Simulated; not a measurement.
# Tc of VSe2 (P-3m1) from its phonons, part 2 of 2

Aim: the phonon-mediated transition temperature of VSe2 (P-3m1) at ambient pressure, over a range of μ*. The cell shown first is a relaxed one, from steps not shown here.

DFT PBEsol, scalar-relativistic, plane waves, PAW.

So far, log mean phonon energy ħω_log (meV): step 2 (coupling and resistivity: q 3×3×1, k 9×9×4, scattering …) 8.98.

## Step 3: Resistivity: q 3×3×2, k 9×9×4, scattering 18×18×8

The next rung changes the q mesh, which sets the reach of the force constants and couplings; the scattering mesh, which samples the Fermi surface.

input.yaml reads:

```yaml
crystal:
  lattice:
    - [3.2743718804, 0.0, 0.0]
    - [-1.6371859402, 2.8356892299, 0.0]
    - [0.0, 0.0, 6.1500896803]
  atoms:
    - { symbol: V, position: [0.0, 0.0, 0.0] }
    - { symbol: Se, position: [0.3333333333, 0.6666666667, 0.2553785377] }
    - { symbol: Se, position: [0.6666666667, 0.3333333333, 0.7446214623] }
kpoints:
  mp_grid: { grid: [9, 9, 4] }
hamiltonian:
  xc: pbesol
scf:
  occupations: { method: methfessel_paxton, width: 0.2 }
output:
  eigenvalues: true
phonons:
  method: dfpt
  qmesh: [3, 3, 2]
  temperatures: { t_max: 1000, t_step: 50 }
  qpath:
    path:
      - [[0.0, 0.0, 0.0], [0.5, 0.0, 0.0], [0.33333333, 0.33333333, 0.0], [0.0, 0.0, 0.0], [0.0, 0.0, 0.5], [0.5, 0.0, 0.5], [0.33333333, 0.33333333, 0.5], [0.0, 0.0, 0.5]]
      - [[0.5, 0.0, 0.5], [0.5, 0.0, 0.0]]
      - [[0.33333333, 0.33333333, 0.5], [0.33333333, 0.33333333, 0.0]]
    npoints: 10
  electrical_resistivity:
    mesh: [18, 18, 8]
    temperatures: [20.0, 50.0, 77.0, 100.0, 150.0, 200.0, 300.0, 400.0, 600.0, 800.0]
  superconductivity: { mesh: [18, 18, 8] }
```

Started as:

```bash
$ dft run input.yaml --threads 4 --pin off --max-ram 10240MiB --backend cpu --events-out ev --progress --plain --runs-dir out
```

Numbers of over 12 decimals in the logs are rounded to 6 here.

The program printed:

```text
[...]
Crystal: 3 atoms, lattice volume = 57.104 Å³
Basis set: ecut = 420 eV, 1149 PW (Γ), exchange–correlation on 48×48×90 points (8 copies of the dense FFT grid, shifted against one another)
Bands: 27, of which v1, the nominal top of the filled ones, is band 23 counted from 1 (22 counted from 0)
Symmetry: 12 space group operations
k-points: 43 of 324
[...]
SCF iter   1: F=—  HF=-13735.883286 eV  |F-HF|=—  |Δ(HF+E_count)|=         —  Δρ=6.71e-3  dr2=2.63e-2  ethr=1.77e-3  ⟨swp⟩=4.5  Hψ=4024  notcnv=0
[...]
SCF iter  10: F=-13735.879794 eV  HF=-13735.879794 eV  |F-HF|=0.00e0  |Δ(HF+E_count)|=    0.00e0  S|Δr|=    0.00e0  Δρ=4.37e-8  dr2=1.72e-12  ethr=1.00e-12  ⟨swp⟩=4.7  Hψ=4288  notcnv=0
SCF 1 converged in 10 iterations: F = -13735.879794 eV  dr2 = 1.72e-12
[...]
NSCF: frozen V_eff on 43 k-points
[...]
SCF iter   1: F=—  HF=-13735.883286 eV  |F-HF|=—  |Δ(HF+E_count)|=         —  Δρ=6.71e-3  dr2=2.63e-2  ethr=1.77e-3  ⟨swp⟩=4.5  Hψ=4024  notcnv=0
[...]
SCF iter  10: F=-13735.879794 eV  HF=-13735.879794 eV  |F-HF|=1.82e-12  |Δ(HF+E_count)|=    0.00e0  S|Δr|=    0.00e0  Δρ=4.32e-8  dr2=1.75e-12  ethr=1.00e-12  ⟨swp⟩=2.0  Hψ=2257  notcnv=0
SCF 2 converged in 10 iterations: F = -13735.879794 eV  dr2 = 1.75e-12
[...]
SCF converged after 10 iterations
[...]
Free energy (F): -13735.879794 eV
[...]
Internal energy: -13735.875882 eV  (E = F + TS)
E sigma→0 (E₀):  -13735.878816 eV
Entropy (-TS):   -0.003912 eV (-1.304 meV/atom)
Fermi energy:    11.475852 eV
[...]
--- Band table (eV; the first three rows and the last of 43) ---
  k-point 0: bands = [... 19 lower, 10.9578, 11.1204, 11.4016, 11.4016, 12.5717, 12.5717, 14.8411, 14.8411]
  k-point 1: bands = [... 19 lower, 9.4090, 11.3979, 11.3979, 11.8208, 12.4759, 12.4759, 14.9776, 14.9776]
  k-point 2: bands = [... 19 lower, 9.2144, 11.3944, 11.3944, 11.9924, 12.3872, 12.3872, 15.1087, 15.1087]
  k-point 42: bands = [... 19 lower, 7.5811, 8.7965, 8.7965, 12.1255, 12.1255, 12.3649, 14.5313, 14.5313]
[...]
ASR residual: 1.407e-5 → 0.000e0 eV/Å²; symmetrization residual: 1.811e-7 eV/Å²
  ASR residual per site (eV/Å²): 1.41e-5 7.39e-6 7.39e-6
  Γ frequencies (cm⁻¹): 0.00 0.00 0.00 147.75 147.75 218.74 227.02 227.02 366.50
--- Phonons (arbitrary-q DFPT): 6 irreducible q on the 3×3×2 mesh ---
[...]
interpolated dispersion: 93 rows × 9 modes
[...]
--- Electrical resistivity: potentials and phonons of a 3×3×2 supercell ---
[...]
at the Fermi level of each mesh (of a tensor a third of its trace):
[...]
18×18×8                     1.1913              3.5273    1.0761    1.5043          11.571
          9×9×4                     1.1506              3.4530    1.0784    1.5379          11.343
  resistivity on the deck's mesh, µΩ·cm:
[...]
20.00     8.3015e-1              no     5.4701e-1     5.4701e-1      1.3964e0        1.6073e0         8.1644e-1
     50.00      1.1131e1              no      9.0399e0      9.0399e0      1.5313e1        1.5153e1          9.6154e0
     77.00      2.4272e1              no      1.9769e1      1.9769e1      3.3279e1        3.0582e1          2.0904e1
    100.00      3.6349e1              no      2.9365e1      2.9365e1      5.0317e1        4.4309e1          3.1322e1
    150.00      6.3106e1              no      5.0125e1      5.0125e1      8.9067e1        7.4292e1          5.4384e1
    200.00      8.9584e1              no      7.0330e1      7.0330e1      1.2809e2        1.0401e2          7.7216e1
    300.00      1.4192e2              no      1.0956e2      1.0956e2      2.0664e2        1.6317e2          1.2248e2
    400.00      1.9429e2              no      1.4768e2      1.4768e2      2.8751e2        2.2268e2          1.6799e2
    600.00      3.0086e2              no      2.2152e2      2.2152e2      4.5953e2        3.4407e2          2.6098e2
    800.00      4.1054e2              no      2.9314e2      2.9314e2      6.4535e2        4.6924e2          3.5704e2
[...]
not converged in the mesh (λ_tr; the resistivity at 20 K by 17.77 %; the resistivity at 50 K by 13.05 %; the resistivity at 77 K by 14.34 %; the resistivity at 100 K by 13.97 %; the resistivity at 150 K by 12.22 %; the resistivity at 200 K by 10.77 %; the resistivity at 300 K by 10.92 %; the resistivity at 400 K by 12.15 %; the resistivity at 600 K by 14.02 %; the resistivity at 800 K by 15.54 %): between neighbour [...]
  vibrations of 18 cells: unjudged by the run; compare a larger repeat
[...]
--- Superconductivity: potentials and phonons of a 3×3×2 supercell ---
           mesh         λ    ħω_log (meV)  μ* declared at (meV)
        18×18×8    1.0761          11.571               15.889
          9×9×4    1.0784          11.343               15.566
  λ by the species' shares of the modes' patterns: V 0.4552, Se 0.6209
[...]
0.08     11.327        12.358        11.688        11.741        12.657        12.620         12.632
      0.10     10.415        11.269        10.495        10.537        11.533        11.499         11.507
      0.12      9.515        10.223         9.367         9.402        10.474        10.445         10.450
      0.13      9.071         9.715         8.827         8.860         9.968         9.943          9.945
      0.14      8.631         9.217         8.304         8.336         9.478         9.457          9.457
      0.16      7.766         8.250         7.307         7.339         8.545         8.534          8.530
      0.20      6.112         6.437         5.518         5.556         6.866         6.877          6.864
[...]
converged in the mesh: between neighbouring meshes, the two finest first, λ moves by 0.22 % and the anisotropic transition temperature over the full bandwidth at μ* = 0.13 by 1.44 %; converged means that the two finest part by at most 2.00 % and 5.00 %
  vibrations of 18 cells: unjudged by the run; compare a larger repeat
[...]
```

Wall time 6.9 min (4 threads of Arm Neoverse V2, shared host); peak memory 3.2 GiB; 26 min of CPU time.

Numbers from this step:

| Quantity | Value |
| --- | --- |
| zero point energy | 0.09491 eV/cell |
| highest frequency, solved or plainly interpolated | 366.5 cm⁻¹ |
| resistivity at 300 K | 141.9 μΩ cm, mean of the axes |
| coupling constant λ | 1.076 |
| density of states at the Fermi level | 1.191 states/eV a spin and cell |
| log mean phonon energy ħω_log | 11.57 meV |
| transport coupling constant λ_tr | 1.717, 1.717, 1.08 (xx, yy, zz) |
| Drude plasma energy | 3.986, 3.986, 2.354 eV (xx, yy, zz) |
| resistivity times mean free path | 11.29, 11.29, 26.54 × 10⁻¹⁶ Ω m² (xx, yy, zz) |
| second-moment phonon energy ħω₂ | 15.89 meV |

Transition temperatures:

```tsv
μ*	McMillan Tc (K)	Allen–Dynes Tc (K)	isotropic Fermi-surface Tc (K)	isotropic full bandwidth Tc (K)	anisotropic Fermi-surface Tc (K)	anisotropic full bandwidth Tc (K)	anisotropic narrow window Tc (K)
0.08	11.3	12.4	11.7	11.7	12.7	12.6	12.6
0.1	10.4	11.3	10.5	10.5	11.5	11.5	11.5
0.12	9.51	10.2	9.37	9.4	10.5	10.4	10.4
0.13	9.07	9.71	8.83	8.86	9.97	9.94	9.95
0.14	8.63	9.22	8.3	8.34	9.48	9.46	9.46
0.16	7.77	8.25	7.31	7.34	8.54	8.53	8.53
0.2	6.11	6.44	5.52	5.56	6.87	6.88	6.86
```

The Eliashberg function α²F has structure finer than the step of the table below, so its rows give means over 2.5 meV, whole bins alone (the curve runs from 0.178 to 45.3 meV). Peaks (meV: height): α²F 9.05: 0.839, 14.02: 0.356, 19.35: 0.340, 21.48: 0.488, 22.90: 0.500, 23.61: 0.427, 29.64: 0.613; α²F tr 9.05: 1.31, 21.48: 0.639, 22.90: 0.948, 23.61: 0.683, 30.00: 0.930, 36.74: 0.250.

The Eliashberg function α²F by phonon energy; means over each step:

```tsv
phonon energy (meV)	α²F	α²F tr
2.5	0.00760	0.00721
5.0	0.0714	0.0917
7.5	0.430	0.707
10.0	0.533	0.784
12.5	0.247	0.271
15.0	0.158	0.161
17.5	0.0189	0.0184
20.0	0.249	0.288
22.5	0.344	0.513
25.0	0.202	0.277
27.5	0.0839	0.0853
30.0	0.269	0.371
32.5	0.0223	0.0203
35.0	0.0756	0.0856
37.5	0.124	0.144
40.0	0.0439	0.0568
42.5	0.0347	0.0498
```

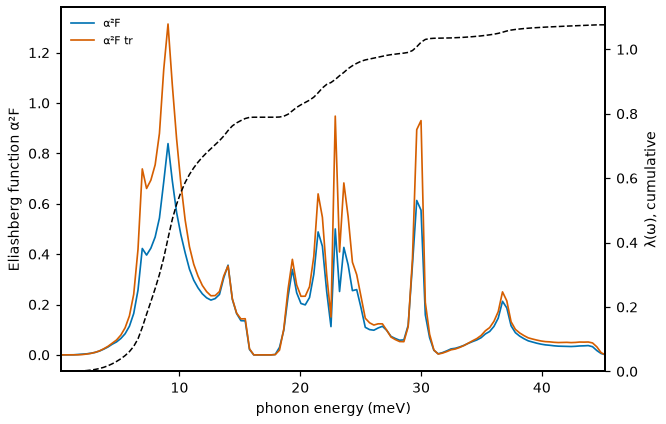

Eliashberg function α²F, plotted against phonon energy. The dashed line is the running λ.

The Eliashberg function α²F has structure finer than the step of the table below, so its rows give means over 2 meV, whole bins alone (the curve runs from 0.178 to 45.3 meV). Peaks (meV: height): α²F 9.1: 0.839, 14.0: 0.356, 19.3: 0.340, 21.5: 0.488, 22.9: 0.500, 23.6: 0.427, 29.6: 0.613; V 9.1: 0.392, 14.0: 0.158, 19.3: 0.0901, 21.5: 0.0904, 23.6: 0.142, 29.6: 0.273, 36.7: 0.155; Se 9.1: 0.447, 14.0: 0.198, 19.3: 0.249, 21.5: 0.398, 22.9: 0.434, 23.6: 0.285, 29.6: 0.34.

Table of Eliashberg function α²F by phonon energy; means over each step:

```tsv
phonon energy (meV)	α²F	V	Se
2	0.00356	9.5e-4	0.00258
4	0.0314	0.0127	0.0188
6	0.173	0.0802	0.0931
8	0.523	0.244	0.279
10	0.532	0.247	0.285
12	0.249	0.109	0.140
14	0.249	0.107	0.142
16	0.0465	0.0187	0.0278
18	0.0447	0.00382	0.0408
20	0.247	0.0484	0.199
22	0.337	0.0642	0.273
24	0.314	0.0849	0.229
26	0.114	0.0384	0.0755
28	0.0809	0.0331	0.0478
30	0.317	0.142	0.175
32	0.0171	0.0113	0.00582
34	0.0475	0.0338	0.0138
36	0.127	0.0921	0.0345
38	0.0955	0.0706	0.0249
40	0.0434	0.0324	0.0110
42	0.0344	0.0256	0.00882
44	0.0279	0.0206	0.00725
```

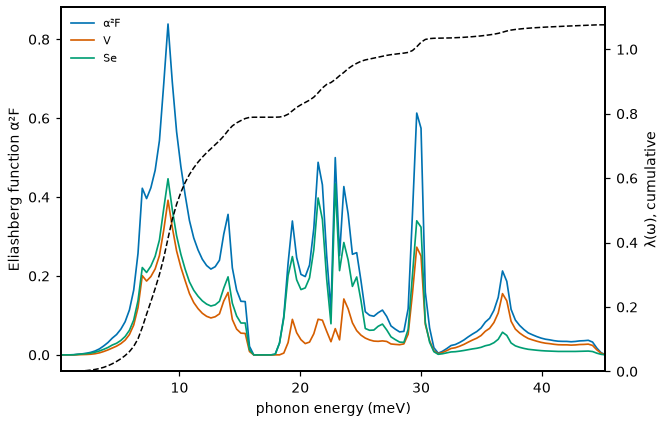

Eliashberg function α²F against phonon energy. The dashed line is the running λ.

Anisotropic full-bandwidth solution, weighted at the Fermi level. Gaps:

```tsv
mu*	T (K)	mean gap (meV)	5 % (meV)	95 % (meV)	mean Z
0.1	2.87	1.83	1.3	2.38	2.03
0.1	5.75	1.75	1.24	2.27	2.03
0.1	8.62	1.42	1.01	1.85	2.04
0.1	10.3	0.969	0.689	1.25	2.06
0.13	2.49	1.53	1.04	2.04	2.04
0.13	4.97	1.45	0.991	1.94	2.04
0.13	7.46	1.18	0.802	1.57	2.05
0.13	8.95	0.804	0.546	1.07	2.07
0.16	2.13	1.26	0.823	1.73	2.05
0.16	4.27	1.2	0.778	1.64	2.05
0.16	6.4	0.972	0.626	1.33	2.06
0.16	7.68	0.661	0.425	0.903	2.07
```

dTc/da2F against phonon energy:

```tsv
phonon energy (meV)	dTc/da2F (K/meV)
2.5	2.38
5.0	3.12
7.5	3.07
10.0	2.83
12.5	2.58
15.0	2.34
17.5	2.12
20.0	1.93
22.5	1.77
25.0	1.63
27.5	1.50
30.0	1.39
32.5	1.29
35.0	1.21
37.5	1.13
40.0	1.06
42.5	0.991
45.0	0.934
```

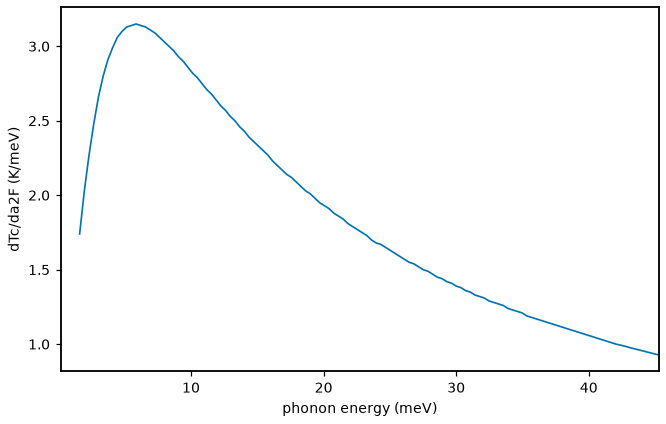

dTc/da2F, plotted against phonon energy.

The share of the Fermi-level states by lambda of a state:

```tsv
lambda of a state	share of the Fermi-level states
0.577	1.0e-4
0.638	0.0561
0.698	0.251
0.759	0.0448
0.819	0.0468
0.879	0.0325
0.940	0.0143
1.000	0.0363
1.060	0.064
1.120	0.016
1.180	0.0414
1.240	0.0555
1.300	0.0572
1.360	0.0277
1.420	0.0373
1.480	0.0687
1.540	0.036
1.600	0.0341
1.660	0.0635
1.720	0.0156
1.780	0.0015
1.850	0
1.910	0
1.970	0
```

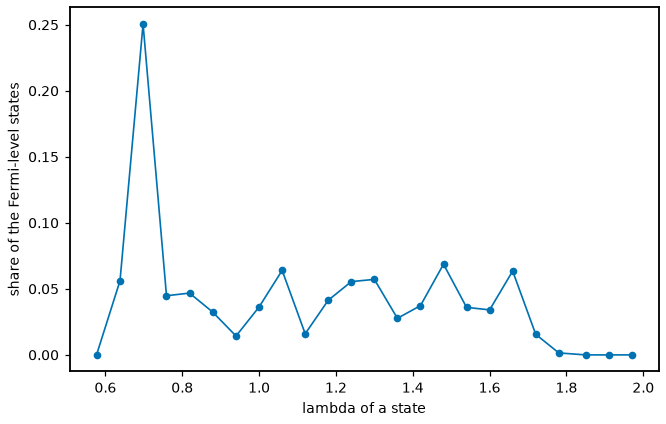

Share of the Fermi-level states, plotted against lambda of a state.

## Step 4: What came out

```
meshes                                 : q 3×3×2, k 9×9×4, scattering 18×18×8
coupling constant λ                    : 1.08
log mean phonon energy ħω_log          : 11.6 meV
Allen–Dynes Tc at μ* = 0.1             : 11.3 K
Allen–Dynes Tc at μ* = 0.13            : 9.71 K
anisotropic Eliashberg Tc at μ* = 0.1  : 11.5 K
anisotropic Eliashberg Tc at μ* = 0.13 : 9.94 K
```

In words: In the last run (PBEsol, q 3×3×2, k 9×9×4, scattering 18×18×8), with λ = 1.1 and ħω_log = 11.6 meV, Tc at μ* = 0.13 is 9.1 K by McMillan's formula, 9.7 K by Allen and Dynes's and 9.9 K by the anisotropic Eliashberg equations. Raising μ* from 0.10 to 0.16 lowers the Allen–Dynes value from 11 to 8.2 K. The mean gap at a quarter of Tc gives 2Δ/k_B Tc = 3.57, against 3.53 in weak-coupling theory. The gap spreads from 1.0 to 2.0 meV over nine tenths of the Fermi surface. The run's transport test calls it not converged in the mesh; ρ(300 K) moves by 11 % in the component that moves most. In 1 of the runs shown, the last among them, the self-energy step met imaginary modes and the program fell back to plain Fourier phonons, a sign of a lattice near an instability that the q mesh may not hold. Over the runs, λ takes the values 1.34 and 1.08, in the order shown. μ* is a typed number, phonons are harmonic, and spin fluctuations are left out; at μ* = 0.13 McMillan's formula turns 1 % in λ into about 1.6 % in Tc.

[Logs are printed without paths, hosts, clocks, repeated set-up lines and the standing remarks that a program may print on its own settings, such as how far it seeks lower states.]

[Hosts, paths, dates, database ids (printed as entryN), source tags and the programs' standing remarks are cut or masked in the printed files.]
